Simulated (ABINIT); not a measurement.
# AlAs (F-43m): G0W0 with ABINIT, start to end, part 2 of 3

Aim: the G0W0 gap of AlAs (F-43m) on PBE with spin-orbit coupling, step by step.

ABINIT 10.8.3; PBE and many-body steps on it, plane waves. Known limits of the many-body steps: not at the basis limit; screening head approximate; coarse k mesh.

So far. Step 2 (Ground state): The gap is indirect, with the least direct gap 0.61 eV higher.

## Step 3: Bands along the symmetry lines

Level of this step: DFT, PBE with spin-orbit coupling, plane waves, norm-conserving pseudopotentials (ABINIT).

Levels along a band path, at the cheap level, show where the edges lie and whether the meshes to come will hold them.

File run.abi:

```
acell 3*1.0 Angstrom
rprim 
  -0.000000000000 2.830400000000 2.830400000000
  2.830400000000 0.000000000000 2.830400000000
  2.830400000000 2.830400000000 0.000000000000
ntypat 2
znucl 13 33
natom 2
typat 1 2
xred 
  0.000000000000 0.000000000000 0.000000000000
  0.250000000000 0.250000000000 0.250000000000
pp_dirpath "pseudos"
pseudos "Al.upf, As.upf"
ecut 44
nspinor 2
iscf -2
irdden 1
kptopt 0
nkpt 26
kpt 
  0.00000000 0.00000000 0.00000000
  -0.12500000 -0.12500000 0.00000000
  -0.25000000 -0.25000000 0.00000000
  -0.37500000 -0.37500000 0.00000000
  -0.50000000 -0.50000000 0.00000000
  -0.46875000 -0.46875000 0.06250000
  -0.43750000 -0.43750000 0.12500000
  -0.40625000 -0.40625000 0.18750000
  -0.37500000 -0.37500000 0.25000000
  -0.37500000 0.00000000 0.37500000
  -0.28125000 0.00000000 0.28125000
  -0.18750000 0.00000000 0.18750000
  -0.09375000 0.00000000 0.09375000
  0.00000000 0.00000000 0.00000000
  0.00000000 0.00000000 0.12500000
  0.00000000 0.00000000 0.25000000
  0.00000000 0.00000000 0.37500000
  -0.00000000 -0.00000000 0.50000000
  -0.12500000 -0.06250000 0.43750000
  -0.25000000 -0.12500000 0.37500000
  -0.37500000 -0.18750000 0.31250000
  -0.50000000 -0.25000000 0.25000000
  -0.50000000 -0.31250000 0.18750000
  -0.50000000 -0.37500000 0.12500000
  -0.50000000 -0.43750000 0.06250000
  -0.50000000 -0.50000000 0.00000000
istwfk *1
nband 42
nbdbuf 6
tolwfr 1e-08
nstep 40
prtwf 0
prtvol 0
indata_prefix "in"
outdata_prefix "out"
tmpdata_prefix "tmp"
```

On the command line:

```bash
$ OMP_NUM_THREADS=1 mpirun -n 8 abinit run.abi > log
```

Numbers of over 12 decimals in the logs are rounded to 6 here.

Output:

```text
.Version 10.8.3 of ABINIT. v10.8.2 released Aug 2026.

 Symmetries : space group F-4 3 m (#216); Bravais cF (face-center cubic)
[... echo of the input left out ...]
== DATASET  1 ==================================================================
-   mpi_nproc: 8, omp_nthreads: 1 (-1 if OMP is not activated)

--- !DatasetInfo
iteration_state: {dtset: 1, }
dimensions: {natom: 2, nkpt: 26, mband: 42, nsppol: 1, nspinor: 2, nspden: 1, mpw: 4314, }
cutoff_energies: {ecut:  44.0, pawecutdg:  -1.0, }
electrons: {nelect:   2.60000000E+01, charge:   0.00000000E+00, occopt:   1.00000000E+00, tsmear:   1.00000000E-02, }

 Real(R)+Recip(G) space primitive vectors, cartesian coordinates (Bohr,Bohr^-1):
 R(1)=  0.0000000  5.3486808  5.3486808  G(1)= -0.0934810  0.0934810  0.0934810
 R(2)=  5.3486808  0.0000000  5.3486808  G(2)=  0.0934810 -0.0934810  0.0934810
 R(3)=  5.3486808  5.3486808  0.0000000  G(3)=  0.0934810  0.0934810 -0.0934810
 Unit cell volume ucvol=  3.0603426E+02 bohr^3
 Angles (23,13,12)=  6.00000000E+01  6.00000000E+01  6.00000000E+01 degrees

 getcut: wavevector=  0.0000  0.0000  0.0000  ngfft=  48  48  48
         ecut(hartree)=     44.000   => boxcut(ratio)=   2.12514

--- Pseudopotential description ------------------------------------------------
- Al Generated using ONCVPSP code by D. R. Hamann
- 13.00000   3.00000  180423                  znucl, zion, pspdat
12 -101130 2 -1 1876                          pspcod,pspxc,lmax,lloc,mmax
     nproj     2     3     2     0
     spin-orbit psp
        nprojso     4     3     0
  pspatm : epsatm=    4.08388406
         --- l  ekb(1:nproj) -->
             0    0.728459    5.126852
             1    7.297014    0.832643    0.000200
             2   -2.770545   -0.637717
  spin-orbit 1    0.234230   -0.014006    0.008835   -0.000023
  spin-orbit 2    0.000885   -0.000331    0.000127
 pspatm: atomic psp has been read  and splines computed

- As Generated using ONCVPSP code by D. R. Hamann
- 33.00000  23.00000  180506                  znucl, zion, pspdat
12 -101130 2 -1 1358                          pspcod,pspxc,lmax,lloc,mmax
     nproj     2     2     2     0
     spin-orbit psp
        nprojso     4     3     0
  pspatm : epsatm=   24.77999478
         --- l  ekb(1:nproj) -->
             0   -2.349565    4.037528
[...]
spin-orbit 1    0.215873    0.096617   -0.000767   -0.000075
  spin-orbit 2    0.018130    0.013569   -0.000026
 pspatm: atomic psp has been read  and splines computed

--------------------------------------------------------------------------------

================================================================================
 prteigrs : about to open file out_EIG
 Non-SCF case, kpt    1 (  0.00000  0.00000  0.00000), residuals and eigenvalues=
  1.80E-09  5.25E-09  2.42E-09  2.32E-09  3.68E-09  7.77E-09  2.27E-09  7.63E-09
[...]
Non-SCF case, kpt    2 ( -0.12500 -0.12500  0.00000), residuals and eigenvalues=
[...]
7.79E-05  2.03E-04
[...]
Non-SCF case, kpt    3 ( -0.25000 -0.25000  0.00000), residuals and eigenvalues=
[...]
7.42E-04  1.38E-03
[...]
Non-SCF case, kpt   25 ( -0.50000 -0.43750  0.06250), residuals and eigenvalues=
[...]
Non-SCF case, kpt   26 ( -0.50000 -0.50000  0.00000), residuals and eigenvalues=
[...]
5.3971E-01  5.3971E-01  5.4469E-01  5.4469E-01  5.9577E-01  5.9577E-01
  6.2815E-01  6.2816E-01  6.2885E-01  6.2885E-01  6.4291E-01  6.4315E-01

--- !ResultsGS
iteration_state: {dtset: 1, }
comment   : Summary of ground state results
lattice_vectors:
- [ -0.0000000,   5.3486808,   5.3486808, ]
- [  5.3486808,   0.0000000,   5.3486808, ]
- [  5.3486808,   5.3486808,   0.0000000, ]
lattice_lengths: [   7.56418,    7.56418,    7.56418, ]
lattice_angles: [ 60.000,  60.000,  60.000, ] # degrees, (23, 13, 12)
lattice_volume:   3.0603426E+02
convergence: {deltae:  0.000E+00, res2:  0.000E+00, residm:  9.946E-09, diffor:  0.000E+00, }
etotal    :  -3.07561681E+02
entropy   :   0.00000000E+00
fermie    :   1.66598242E-01
cartesian_stress_tensor: null
pressure_GPa: null
xred      :
- [  0.0000E+00,   0.0000E+00,   0.0000E+00, Al]
- [  2.5000E-01,   2.5000E-01,   2.5000E-01, As]
cartesian_forces: null
force_length_stats: {min: null, max: null, mean: null, }

 Integrated electronic density in atomic spheres:
 ------------------------------------------------
 Atom  Sphere_radius  Integrated_density
[...]
================================================================================

 ----iterations are completed or convergence reached----

 Mean square residual over all n,k,spin=   51.457E-10; max=  99.460E-10
 reduced coordinates (array xred) for    2 atoms
       0.000000000000      0.000000000000      0.000000000000
       0.250000000000      0.250000000000      0.250000000000

 cartesian coordinates (angstrom) at end:
    1      0.000000     0.000000     0.000000
    2      1.415200     1.415200     1.415200
 length scales=  1.889726125908  1.889726125908  1.889726125908 bohr
              =  1.000000000000  1.000000000000  1.000000000000 angstroms
 prteigrs : about to open file out_EIG
 Eigenvalues (hartree) for nkpt=  26  k points:
 kpt#   1, nband= 42, wtk=  1.00000, kpt=  0.0000  0.0000  0.0000 (reduced coord)
[...]
kpt#   2, nband= 42, wtk=  1.00000, kpt= -0.1250 -0.1250  0.0000 (reduced coord)
[...]
kpt#   3, nband= 42, wtk=  1.00000, kpt= -0.2500 -0.2500  0.0000 (reduced coord)
[...]
kpt#  25, nband= 42, wtk=  1.00000, kpt= -0.5000 -0.4375  0.0625 (reduced coord)
[...]
0.66650    0.66671
 kpt#  26, nband= 42, wtk=  1.00000, kpt= -0.5000 -0.5000  0.0000 (reduced coord)
[...]
0.08538    0.08538    0.21574    0.21574    0.24753    0.24753    0.53971    0.53971
   0.54469    0.54469    0.59577    0.59577    0.62815    0.62816    0.62885    0.62885
   0.64291    0.64315

== END DATASET(S) ==============================================================
================================================================================

 -outvars: echo values of variables after computation  --------
            nband          42
             nkpt          26
          spgroup         216
 [... the other variables as echoed above ...]

 Calculation completed.
```

Wall time 70 s (8 MPI ranks of Intel Xeon Platinum 8259CL at 2.50GHz (Skylake/Cascade Lake), shared host); peak memory 0.75 GiB; 9.3 min of CPU time.

This step gave:

```yaml
gap: 1.337 eV
k_of_the_valence_top: 0, 0, 0
k_of_the_conduction_bottom: -0.5, -0.5, 0
least_direct_gap: 1.949 eV
```

The gap is 1.337 eV, as in the run before at this level.

The electronic bands at the labelled points (eV, zero at the top of the highest filled band):

```csv
point,band 23,band 24,band 25,band 26,band 27,band 28,band 29,band 30
Γ,0.00,0.00,0.00,0.00,1.95,1.95,4.17,4.17
X,-2.33,-2.33,-2.21,-2.21,1.34,1.34,2.20,2.20
U,-3.56,-3.47,-1.90,-1.90,2.14,2.15,4.85,4.91
jump to K,-3.56,-3.47,-1.90,-1.90,2.14,2.15,4.85,4.91
Γ,0.00,0.00,0.00,0.00,1.95,1.95,4.17,4.17
L,-1.01,-1.01,-0.84,-0.84,2.04,2.04,4.58,4.58
W,-3.35,-3.22,-2.92,-2.91,4.23,4.23,5.50,5.60
X,-2.33,-2.33,-2.21,-2.21,1.34,1.34,2.20,2.20
```

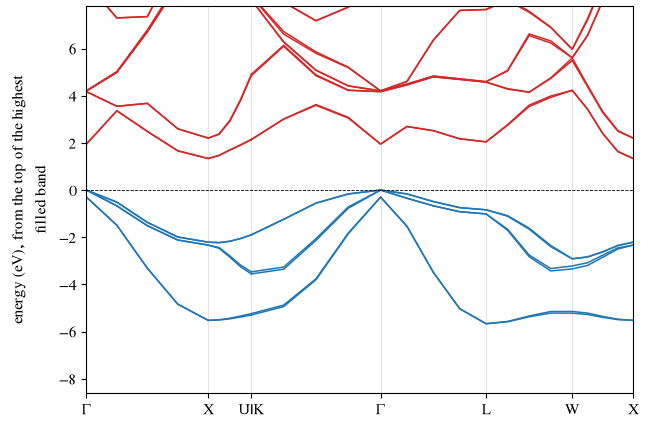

Electronic bands along the path; lines of filled and empty bands in two colours.

## Step 4: Empty states on the mesh, 4×4×4 mesh, 220 bands

The sums over transitions need many empty states on a uniform mesh; this step solves for them.

File run.abi:

```
acell 3*1.0 Angstrom
rprim 
  -0.000000000000 2.830400000000 2.830400000000
  2.830400000000 0.000000000000 2.830400000000
  2.830400000000 2.830400000000 0.000000000000
ntypat 2
znucl 13 33
natom 2
typat 1 2
xred 
  0.000000000000 0.000000000000 0.000000000000
  0.250000000000 0.250000000000 0.250000000000
pp_dirpath "pseudos"
pseudos "Al.upf, As.upf"
ecut 44
nspinor 2
ngkpt 4 4 4
nshiftk 1
shiftk 0 0 0
kptopt 1
chksymbreak 0
iscf -2
irdden 1
istwfk *1
nband 220
nbdbuf 20
tolwfr 1e-09
nstep 60
prtvol 0
indata_prefix "in"
outdata_prefix "out"
tmpdata_prefix "tmp"
```

Output:

```text
.Version 10.8.3 of ABINIT. v10.8.2 released Aug 2026.

 Symmetries : space group F-4 3 m (#216); Bravais cF (face-center cubic)
[... echo of the input left out ...]
== DATASET  1 ==================================================================
-   mpi_nproc: 8, omp_nthreads: 1 (-1 if OMP is not activated)

--- !DatasetInfo
iteration_state: {dtset: 1, }
dimensions: {natom: 2, nkpt: 8, mband: 220, nsppol: 1, nspinor: 2, nspden: 1, mpw: 4314, }
cutoff_energies: {ecut:  44.0, pawecutdg:  -1.0, }
electrons: {nelect:   2.60000000E+01, charge:   0.00000000E+00, occopt:   1.00000000E+00, tsmear:   1.00000000E-02, }

 Real(R)+Recip(G) space primitive vectors, cartesian coordinates (Bohr,Bohr^-1):
 R(1)=  0.0000000  5.3486808  5.3486808  G(1)= -0.0934810  0.0934810  0.0934810
 R(2)=  5.3486808  0.0000000  5.3486808  G(2)=  0.0934810 -0.0934810  0.0934810
 R(3)=  5.3486808  5.3486808  0.0000000  G(3)=  0.0934810  0.0934810 -0.0934810
 Unit cell volume ucvol=  3.0603426E+02 bohr^3
 Angles (23,13,12)=  6.00000000E+01  6.00000000E+01  6.00000000E+01 degrees

 getcut: wavevector=  0.0000  0.0000  0.0000  ngfft=  48  48  48
         ecut(hartree)=     44.000   => boxcut(ratio)=   2.12514

--- Pseudopotential description ------------------------------------------------
- Al Generated using ONCVPSP code by D. R. Hamann
- 13.00000   3.00000  180423                  znucl, zion, pspdat
12 -101130 2 -1 1876                          pspcod,pspxc,lmax,lloc,mmax
     nproj     2     3     2     0
     spin-orbit psp
        nprojso     4     3     0
  pspatm : epsatm=    4.08388406
         --- l  ekb(1:nproj) -->
             0    0.728459    5.126852
             1    7.297014    0.832643    0.000200
             2   -2.770545   -0.637717
  spin-orbit 1    0.234230   -0.014006    0.008835   -0.000023
  spin-orbit 2    0.000885   -0.000331    0.000127
 pspatm: atomic psp has been read  and splines computed

- As Generated using ONCVPSP code by D. R. Hamann
- 33.00000  23.00000  180506                  znucl, zion, pspdat
12 -101130 2 -1 1358                          pspcod,pspxc,lmax,lloc,mmax
     nproj     2     2     2     0
     spin-orbit psp
        nprojso     4     3     0
  pspatm : epsatm=   24.77999478
         --- l  ekb(1:nproj) -->
             0   -2.349565    4.037528
[...]
spin-orbit 1    0.215873    0.096617   -0.000767   -0.000075
  spin-orbit 2    0.018130    0.013569   -0.000026
 pspatm: atomic psp has been read  and splines computed

--------------------------------------------------------------------------------

================================================================================
 prteigrs : about to open file out_EIG
 Non-SCF case, kpt    1 (  0.00000  0.00000  0.00000), residuals and eigenvalues=
  4.62E-10  5.97E-10  1.02E-10  2.76E-10  1.24E-10  1.39E-10  1.34E-10  3.80E-10
  3.45E-11  1.60E-10  3.06E-11  6.19E-11  3.96E-11  1.04E-10  4.98E-11  6.70E-10
  4.31E-11  2.66E-10  3.02E-10  7.21E-10  2.50E-10  4.18E-10  2.56E-10  3.17E-10
[...]
3.99E-05  6.10E-05  4.12E-04  2.13E-04
 -6.5996E+00 -6.5996E+00 -4.6430E+00 -4.6430E+00 -4.4584E+00 -4.4584E+00
 -4.4584E+00 -4.4584E+00 -1.1168E+00 -1.1168E+00 -1.1168E+00 -1.1168E+00
 -1.0903E+00 -1.0903E+00 -1.0900E+00 -1.0900E+00 -1.0900E+00 -1.0900E+00
[...]
3.2359E+00  3.2359E+00  3.2359E+00  3.2359E+00  3.2359E+00  3.2359E+00
  3.2803E+00  3.2803E+00  3.2803E+00  3.2803E+00  3.2803E+00  3.2805E+00
  3.3281E+00  3.3283E+00  3.3302E+00  3.3310E+00
 prteigrs : prtvol=0 or 1, do not print more k-points.

--- !ResultsGS
iteration_state: {dtset: 1, }
comment   : Summary of ground state results
lattice_vectors:
- [ -0.0000000,   5.3486808,   5.3486808, ]
- [  5.3486808,   0.0000000,   5.3486808, ]
- [  5.3486808,   5.3486808,   0.0000000, ]
lattice_lengths: [   7.56418,    7.56418,    7.56418, ]
lattice_angles: [ 60.000,  60.000,  60.000, ] # degrees, (23, 13, 12)
lattice_volume:   3.0603426E+02
convergence: {deltae:  0.000E+00, res2:  0.000E+00, residm:  9.987E-10, diffor:  0.000E+00, }
etotal    :  -3.07561681E+02
entropy   :   0.00000000E+00
fermie    :   1.66598242E-01
cartesian_stress_tensor: null
pressure_GPa: null
xred      :
- [  0.0000E+00,   0.0000E+00,   0.0000E+00, Al]
- [  2.5000E-01,   2.5000E-01,   2.5000E-01, As]
cartesian_forces: null
force_length_stats: {min: null, max: null, mean: null, }

 Integrated electronic density in atomic spheres:
 ------------------------------------------------
 Atom  Sphere_radius  Integrated_density
[...]
================================================================================

 ----iterations are completed or convergence reached----

 Mean square residual over all n,k,spin=   44.985E-11; max=  99.866E-11
 reduced coordinates (array xred) for    2 atoms
       0.000000000000      0.000000000000      0.000000000000
       0.250000000000      0.250000000000      0.250000000000

 cartesian coordinates (angstrom) at end:
    1      0.000000     0.000000     0.000000
    2      1.415200     1.415200     1.415200
 length scales=  1.889726125908  1.889726125908  1.889726125908 bohr
              =  1.000000000000  1.000000000000  1.000000000000 angstroms
 prteigrs : about to open file out_EIG
 Eigenvalues (hartree) for nkpt=   8  k points:
 kpt#   1, nband=220, wtk=  0.01563, kpt=  0.0000  0.0000  0.0000 (reduced coord)
[...]
3.15486    3.15486    3.15486    3.15486    3.23591    3.23591    3.23591    3.23591
   3.23591    3.23591    3.28029    3.28029    3.28029    3.28030    3.28031    3.28049
   3.32807    3.32828    3.33016    3.33096
 prteigrs : prtvol=0 or 1, do not print more k-points.

== END DATASET(S) ==============================================================
================================================================================

 -outvars: echo values of variables after computation  --------
            nband         220
             nkpt           8
          spgroup         216
 [... the other variables as echoed above ...]

 Calculation completed.
```

Elapsed: 3.2 min, on 8 MPI ranks; peak memory 1 GiB.

This step gave:

```
gap                                                           : 1.337 eV
k of the valence top                                          : 0, 0, 0
k of the conduction bottom                                    : 0.5, 0.5, 0
least direct gap                                              : 1.949 eV
k points computed                                             : 8
lowest point of the top converged band, above the valence top : 77.3397 eV
```

On this mesh the gap is 1.337 eV.

## Step 5: Screening, 4×4×4 mesh, 200 bands, screening to 149.7 eV

The RPA dielectric matrix is built and inverted for each q.

This step: RPA screening on PBE with spin-orbit coupling, plane waves, norm-conserving pseudopotentials.

run.abi: that of step 4 with these lines changed.

```diff
@@ -21,10 +21,11 @@
 chksymbreak 0
-iscf -2
-irdden 1
 istwfk *1
-nband 220
-nbdbuf 20
-tolwfr 1e-09
-nstep 60
-prtvol 0
+occopt 1
+irdwfk 1
+optdriver 3
+nband 200
+ecuteps 5.5
+inclvkb 0
+awtr 1
+symchi 1
 indata_prefix "in"
```

Output:

```text
.Version 10.8.3 of ABINIT. v10.8.2 released Aug 2026.

 Symmetries : space group F-4 3 m (#216); Bravais cF (face-center cubic)
[... echo of the input left out ...]
== DATASET  1 ==================================================================
-   mpi_nproc: 8, omp_nthreads: 1 (-1 if OMP is not activated)

--- !DatasetInfo
iteration_state: {dtset: 1, }
dimensions: {natom: 2, nkpt: 8, mband: 200, nsppol: 1, nspinor: 2, nspden: 1, mpw: 4314, }
cutoff_energies: {ecut:  44.0, pawecutdg:  -1.0, }
electrons: {nelect:   2.60000000E+01, charge:   0.00000000E+00, occopt:   1.00000000E+00, tsmear:   1.00000000E-02, }

 SCREENING: Calculation of the susceptibility and dielectric matrices

 Based on a program developped by R.W. Godby, V. Olevano, G. Onida, and L. Reining.
 Incorporated in ABINIT by V. Olevano, G.-M. Rignanese, and M. Torrent.
.Using double precision arithmetic ; gwpc =  8

[... cell and pseudopotentials left out ...]
--------------------------------------------------------------------------------

 ==== K-mesh for the wavefunctions ====
 Number of points in the irreducible wedge :     8
[... list of points left out ...]
 Together with 24 symmetry operations and time-reversal symmetry
 yields    64 points in the full Brillouin Zone.

 ==== Q-mesh for the screening function ====
 Number of points in the irreducible wedge :     8
[... list of points left out ...]
 Together with 24 symmetry operations and time-reversal symmetry
 yields    64 points in the full Brillouin Zone.

 setmesh: FFT mesh size selected  =    30x   30x   30
          total number of points  =        27000

 vcoul_init : cutoff-mode = AUXILIARY_FUNCTION
 q-points for optical limit:   1
     1)      0.000010    0.000020    0.000030

- screening: taking advantage of time-reversal symmetry
- Maximum band index for partially occupied states nbvw = 26
- Remaining bands to be divided among processors   nbcw = 174
- Number of bands treated by each node ~21

 Number of electrons calculated from density =   26.0000; Expected =   26.0000
 average of density, n =  0.084958
 r_s =    1.4111
 omega_plasma =   28.1162 [eV]

 calculating chi0 at frequencies [eV] :
  1    0.000000E+00    0.000000E+00
  2    0.000000E+00    2.811624E+01

--------------------------------------------------------------------------------
  q-point number  1        q = ( 0.000000, 0.000000, 0.000000) [r.l.u.]
--------------------------------------------------------------------------------
[... chi0 elements left out ...]
 For q-point:  0.000010 0.000020 0.000030
  dielectric constant =  16.6252
  dielectric constant without local fields =  18.6929

  Average fulfillment of the sum rule on Im[epsilon] for q-point    1 :     40.47  [%]
[... wings left out ...]
  q-point number  2        q = ( 0.250000, 0.000000, 0.000000) [r.l.u.]
--------------------------------------------------------------------------------
[... chi0 elements left out ...]
  Average fulfillment of the sum rule on Im[epsilon] for q-point    2 :     45.36  [%]

 [... 6 further q-points ...]
```

Elapsed: 3.9 min, on 8 MPI ranks; peak memory 3.6 GiB; 31 min of CPU time.

Numbers from this step:

```
ε∞ with local fields, on this mesh, along the program's q direction : 16.63
the same without local fields                                       : 18.69
plasma frequency                                                    : 28.12 eV
plane waves in the screening matrix                                 : 169
```

Local fields lower ε∞ by 11 %. On a Γ-centred mesh this coarse the value itself is usually too large, while a short band sum pulls it down.

(Continued in part 3 of 3.)

[Paths, hosts, dates, memory and timing lines, banners, echoed tables and standing remarks are left out of the program output.]

[Logs are printed without paths, hosts, clocks, repeated set-up lines and the standing remarks that a program may print on its own settings, such as how far it seeks lower states.]

[Runs of the session that timed out or met a known fault of the program may be left out.]

[Hosts, paths, dates, database ids (printed as entryN), source tags and the programs' standing remarks are cut or masked in the printed files.]

[G0W0 gaps are taken among the corrected bands and points alone; a level outside them can change the order at an edge.]

[Where the unnamed code stands beside ABINIT at settings called matched, ABINIT's density can come from a denser mesh and the files from another edition; pairs whose starting gaps differed by over 0.03 eV were left out, so agreement reads better than it is.]
